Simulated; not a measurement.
# C2H7BS: one molecule under many settings, part 2 of 2

Gaussian basis; the settings change from run to run. The steps go on from the part before.

## 7. r2SCAN50/def2-SVP

This run has unrestricted orbitals, atoms shaken by 0.15 Å, finite nuclei.

File in.yaml:

```yaml
crystal:
  periodic: [false, false, false]
  atoms:
    - {symbol: C, position_ang: [-1.184090, 0.672166, -0.382433]}
    - {symbol: B, position_ang: [-0.237565, 0.005446, 0.564436]}
    - {symbol: C, position_ang: [1.483347, -0.204439, 0.213688]}
    - {symbol: S, position_ang: [0.737476, -1.664562, -0.436635]}
    - {symbol: H, position_ang: [-0.688533, 0.807589, -1.179176]}
    - {symbol: H, position_ang: [-1.321757, 1.775916, 0.265271]}
    - {symbol: H, position_ang: [-2.293956, 0.468017, -0.307315]}
    - {symbol: H, position_ang: [-0.571852, -0.487866, 1.788481]}
    - {symbol: H, position_ang: [1.877982, 0.440411, -0.352953]}
    - {symbol: H, position_ang: [2.125545, -0.198512, 1.132805]}
    - {symbol: H, position_ang: [0.414587, -1.179154, -1.715924]}
basis:
  gaussian: {orbitals: def2-SVP, nuclear_model: gaussian}
magnetization: {spin_polarized: true, initial_magnetization: 0}
hamiltonian: {xc: {name: r2SCAN50}}
output: {forces: true}
```

Run with:

```sh
$ dft run in.yaml --threads 2 --pin off --events-out ev --progress --plain --max-ram 4352MiB
```

What it wrote, cut to the lines that bear on the results:

```text
Functional definition: r2SCAN50
  name "r2SCAN50"
  cite "Bursch, Neugebauer, Ehlert & Grimme, J. Chem. Phys. 156, 134105 (2022) doi:10.1063/5.0086040"
  cite "Furness, Kaplan, Ning, Perdew & Sun, J. Phys. Chem. Lett. 11, 8208 (2020) doi:10.1021/acs.jpclett.0c02405"
  cite "Furness, Kaplan, Ning, Perdew & Sun, J. Phys. Chem. Lett. 11, 9248 (2020) doi:10.1021/acs.jpclett.0c03077"
  parent r2scan
[...]
958 factors; integrals over basis functions are off by at most 1.1e-3 eV
[...]
mean field -13688.39933189 eV, -503.0393971168 hartree, gradient 2.3e-5 eV, S^2 0.000000; 0 other end points of the search recorded, 0 dependent functions left out
[...]
reference -13688.39933794 eV, -503.0393973390 hartree; 20, 20 occupied and 75, 75 virtual orbitals, 958 factors
Total energy: -13688.39933794 eV, -503.0393973390 hartree
[...]
Atom 1 at    -0.237565     0.005446     0.564436 Å, force     2.982396    -2.889204     3.485614 eV/Å
Atom 2 at     1.483347    -0.204439     0.213688 Å, force    -5.773686    -2.283264     6.902383 eV/Å
Atom 3 at     0.737476    -1.664562    -0.436635 Å, force    -0.059433    -0.652843    -1.546929 eV/Å
Atom 4 at    -0.688533     0.807589    -1.179176 Å, force     2.781407     1.620189    -7.203318 eV/Å
Atom 5 at    -1.321757     1.775916     0.265271 Å, force     0.945364    -2.692056    -2.129209 eV/Å
Atom 6 at    -2.293956     0.468017    -0.307315 Å, force     1.553281    -0.580156    -0.950400 eV/Å
Atom 7 at    -0.571852    -0.487866     1.788481 Å, force     0.642409     1.037183    -2.349060 eV/Å
Atom 8 at     1.877982     0.440411    -0.352953 Å, force     3.146873     4.883957    -5.638204 eV/Å
Atom 9 at     2.125545    -0.198512     1.132805 Å, force    -0.814230    -1.194113    -0.826041 eV/Å
Atom 10 at     0.414587    -1.179154    -1.715924 Å, force     0.527391    -0.502259     1.481633 eV/Å
Dipole moment:     0.115497     0.134365    -0.351887 e Å
```

Wall time 6.5 s (2 threads of Arm Neoverse V1, shared host).

Largest force 11.079 eV/Å, dipole 1.89 D, ⟨S²⟩ 0.000.

## 8. wB97M-V/aug-pcseg-2

File in.yaml:

```yaml
crystal:
  periodic: [false, false, false]
  atoms:
    - {symbol: C, position_ang: [-1.198942, 0.715870, -0.257673]}
    - {symbol: B, position_ang: [-0.185756, -0.050317, 0.675179]}
    - {symbol: C, position_ang: [1.337163, -0.120529, 0.358550]}
    - {symbol: S, position_ang: [0.737802, -1.749484, -0.272158]}
    - {symbol: H, position_ang: [-0.817196, 0.912825, -1.265050]}
    - {symbol: H, position_ang: [-1.404359, 1.692976, 0.197873]}
    - {symbol: H, position_ang: [-2.164784, 0.212937, -0.347867]}
    - {symbol: H, position_ang: [-0.530432, -0.452871, 1.752382]}
    - {symbol: H, position_ang: [1.782311, 0.454235, -0.449633]}
    - {symbol: H, position_ang: [2.053327, -0.328961, 1.149013]}
    - {symbol: H, position_ang: [0.456467, -1.343681, -1.520116]}
basis:
  gaussian: {orbitals: aug-pcseg-2}
hamiltonian: {xc: {name: wB97M-V}}
output: {forces: true}
```

Same command.

What it wrote, cut to the lines that bear on the results:

```text
Functional definition: wB97M-V
  name "wB97M-V"
  cite "Mardirossian & Head-Gordon, J. Chem. Phys. 144, 214110 (2016) doi:10.1063/1.4952647"
  cite "Becke, J. Chem. Phys. 107, 8554 (1997) doi:10.1063/1.475007"
  cite "Vydrov & Van Voorhis, J. Chem. Phys. 133, 244103 (2010) doi:10.1063/1.3521275"
  # Of w^i u^j: cxij and so on, Table III.
[...]
  gx(w, u) = 1 - cx + cx01*u + cx10*w
  gss(w, u) = css00 + css04*u^4 + css10*w + css20*w^2 + css43*w^4*u^3
  gos(w, u) = cos00 + cos10*w + (cos20 + cos21*u)*w^2 + (cos60 + cos61*u)*w^6
[...]
      + integral(e_c_pw_mod_opposite_spin*gos(b97_w_opposite, b97_u_opposite)) + vv10(b, c)
1361 factors; their error is unknown
648 factors; integrals over basis functions are off by at most 2.5e-5 eV
[...]
Atom 1 at    -0.185756    -0.050317     0.675179 Å, force    -0.038978     0.068977     0.219273 eV/Å
Atom 2 at     1.337163    -0.120529     0.358550 Å, force     0.121995     0.149514     0.049651 eV/Å
Atom 3 at     0.737802    -1.749484    -0.272158 Å, force    -0.004187    -0.214102    -0.210437 eV/Å
Atom 4 at    -0.817196     0.912825    -1.265050 Å, force    -0.020354    -0.028809     0.087233 eV/Å
Atom 5 at    -1.404359     1.692976     0.197873 Å, force     0.022235    -0.090600    -0.040380 eV/Å
Atom 6 at    -2.164784     0.212937    -0.347867 Å, force     0.092356     0.041164     0.009627 eV/Å
Atom 7 at    -0.530432    -0.452871     1.752382 Å, force     0.041593     0.051734    -0.128661 eV/Å
Atom 8 at     1.782311     0.454235    -0.449633 Å, force    -0.063928    -0.057144     0.089321 eV/Å
Atom 9 at     2.053327    -0.328961     1.149013 Å, force    -0.084433     0.028736    -0.085772 eV/Å
Atom 10 at     0.456467    -1.343681    -1.520116 Å, force     0.022395    -0.024356     0.082071 eV/Å
Dipole moment:     0.219850     0.028085    -0.248570 e Å
```

It took 44 s on 2 threads of Arm Neoverse V1, shared host; peak memory 1.2 GiB.

Largest force 0.300 eV/Å, dipole 1.60 D.

## 9. r2SCANh/aug-pcseg-2

This run has charge +1, multiplicity 2, atoms shaken by 0.15 Å, D3(BJ) with three-body dispersion, the search for lower states set to off.

File in.yaml:

```yaml
crystal:
  periodic: [false, false, false]
  atoms:
    - {symbol: C, position_ang: [-1.220079, 1.042385, -0.091825]}
    - {symbol: B, position_ang: [-0.264608, -0.199177, 0.743595]}
    - {symbol: C, position_ang: [1.184585, -0.040199, 0.439917]}
    - {symbol: S, position_ang: [0.868257, -1.471390, -0.471214]}
    - {symbol: H, position_ang: [-0.544488, 0.732597, -1.404884]}
    - {symbol: H, position_ang: [-1.346475, 1.807159, 0.129075]}
    - {symbol: H, position_ang: [-2.335504, 0.139253, -0.461451]}
    - {symbol: H, position_ang: [-0.602561, -0.387764, 1.755149]}
    - {symbol: H, position_ang: [1.617154, 0.641869, -0.373034]}
    - {symbol: H, position_ang: [1.947216, -0.405462, 1.289510]}
    - {symbol: H, position_ang: [0.350611, -1.327957, -1.607921]}
basis:
  gaussian: {orbitals: aug-pcseg-2}
total_charge: 1
magnetization: {spin_polarized: true, initial_magnetization: 1}
hamiltonian: {xc: {name: r2SCANh}, dispersion: d3bjatm}
scf: {lower_state_search: off}
output: {forces: true}
```

Launched as before.

What it wrote, cut to the lines that bear on the results:

```text
Functional definition: r2SCANh
  name "r2SCANh"
  cite "Bursch, Neugebauer, Ehlert & Grimme, J. Chem. Phys. 156, 134105 (2022) doi:10.1063/5.0086040"
  cite "Furness, Kaplan, Ning, Perdew & Sun, J. Phys. Chem. Lett. 11, 8208 (2020) doi:10.1021/acs.jpclett.0c02405"
  cite "Furness, Kaplan, Ning, Perdew & Sun, J. Phys. Chem. Lett. 11, 9248 (2020) doi:10.1021/acs.jpclett.0c03077"
  parent r2scan
[...]
1361 factors; their error is unknown
[...]
mean field -13681.99528005 eV, -502.8040525524 hartree, gradient 4.5e-6 eV, S^2 0.759682; 0 other end points of the search recorded, 0 dependent functions left out
[...]
reference -13681.99529920 eV, -502.8040532562 hartree; 20, 19 occupied and 329, 330 virtual orbitals, 1361 factors
Total energy: -13682.07046058 eV, -502.8068153859 hartree
Atom 0 at    -1.220079     1.042385    -0.091825 Å, force     4.316227   -28.131860   -11.483135 eV/Å
[...]
Atom 2 at     1.184585    -0.040199     0.439917 Å, force     4.939270     2.369455    -2.206437 eV/Å
Atom 3 at     0.868257    -1.471390    -0.471214 Å, force     0.209957    -4.442866     3.365145 eV/Å
Atom 4 at    -0.544488     0.732597    -1.404884 Å, force    -1.811590     1.906279     3.781094 eV/Å
Atom 5 at    -1.346475     1.807159     0.129075 Å, force    -3.913052    22.226689     6.153068 eV/Å
Atom 6 at    -2.335504     0.139253    -0.461451 Å, force     2.839843     2.719149     1.902119 eV/Å
Atom 7 at    -0.602561    -0.387764     1.755149 Å, force    -1.659149    -1.645661     2.635787 eV/Å
Atom 8 at     1.617154     0.641869    -0.373034 Å, force    -0.440673    -0.122474     2.130879 eV/Å
Atom 9 at     1.947216    -0.405462     1.289510 Å, force    -1.759227     1.067517    -1.618640 eV/Å
Atom 10 at     0.350611    -1.327957    -1.607921 Å, force    -1.034138     1.651345    -2.718207 eV/Å
Dipole moment:    -0.112340     0.235452    -0.215200 e Å
Checks for a lower state left out: stability, starts, cluster_reference, orbital_swaps, neighbouring_geometries, increment
```

Run time: 33 s. Hardware: 2 threads of Arm Neoverse V1, shared host; peak memory 0.88 GiB.

Largest force 30.690 eV/Å, ⟨S²⟩ 0.760.

## 10. All runs side by side

```csv
level,charge,multiplicity,geometry,functions,energy (eV),time
r2SCAN0/ANO-RCC-VTZP,0,1,relaxed,222,-13729.386,13 s
CCSD/6-31++G**,0,1,shaken,122,-13671.124,7.5 s
B3LYP/aug-cc-pVTZ,0,1,relaxed,349,-13702.217,25 s
r2SCAN50/aug-cc-pVDZ,0,1,relaxed,159,-13697.260,7 s
r2SCAN0/cc-pVDZ,0,1,relaxed,95,-13724.300,3.1 s
r2SCAN50/def2-SVP,0,1,shaken,95,-13688.399,6.5 s
wB97M-V/aug-pcseg-2,0,1,relaxed,349,-13698.945,44 s
r2SCANh/aug-pcseg-2,1,2,shaken,349,-13682.070,33 s
```

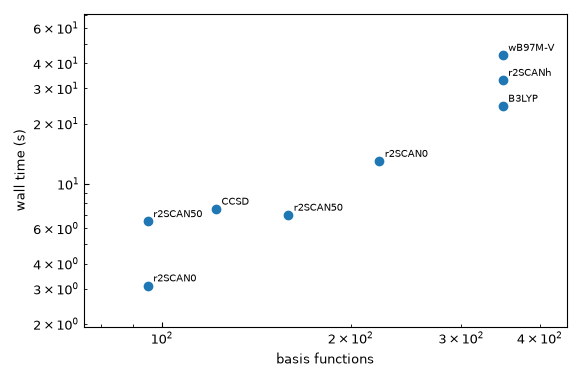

Wall time against the number of basis functions (shared host).

## 11. Results

What follows sums up all 2 parts.

```
                                         quantity                      value
                                             runs                          8
                                         quickest     r2SCAN0/cc-pVDZ, 3.1 s
                                          slowest  wB97M-V/aug-pcseg-2, 44 s
spread of total energies, same state and geometry                    32.1 eV
                  dipole, same state and geometry             1.58 to 1.63 D
```

**Reading.** Run time spans a factor of 14, from r2SCAN0/cc-pVDZ to wB97M-V/aug-pcseg-2. The jobs differ in tasks and options as well as level. The totals spread over 32 eV; they can't be compared across methods or bases. Some of these runs are scalar-relativistic and others not, which shifts the totals of all-electron atoms past neon by eV; core potentials, where a basis has them, take the core out of the total altogether. At the PBE0-D4/def2-TZVP geometry and in the same state, runs without warnings or point charges leave forces up to 0.68 eV/Å (B3LYP/aug-cc-pVTZ), against 11.1 eV/Å where the atoms were moved. At that geometry and state the dipole changes by 3 % between the lowest and highest value.
